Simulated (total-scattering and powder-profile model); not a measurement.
# RbBr: G(r) from the crystal structure

RbBr, cubic, space group Fm3̄m (No. 225); a = 6.854 Å. G(r) = 4πr(ρ(r) − ρ₀) was simulated for X-rays from the atoms' positions and thermal motion, cut at Q = 27 Å⁻¹ as a measurement would be.

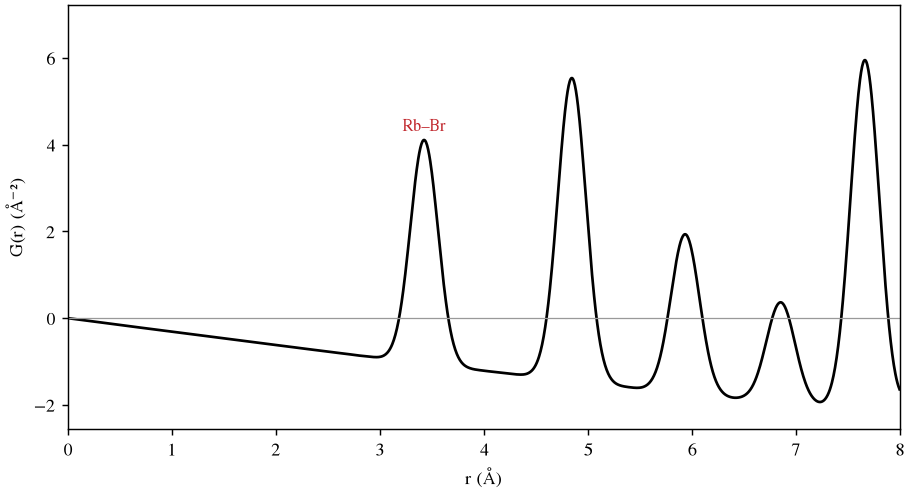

The first peak, at 3.43 Å, comes from Rb–Br pairs: in the structure Rb has six Br neighbours at 3.43 Å. Next come Br–Br pairs at 4.85 Å and Rb–Rb pairs at 4.85 Å. Below the first distance there are no pairs, so G(r) falls along −4πρ₀r, here with ρ₀ = 0.025 atoms/Å³.

| pair | distance (Å) | neighbours per first atom |
| --- | --- | --- |
| Rb–Br | 3.43 | 6 |
| Br–Br | 4.85 | 12 |
| Rb–Rb | 4.85 | 12 |
| Rb–Br | 5.94 | 8 |
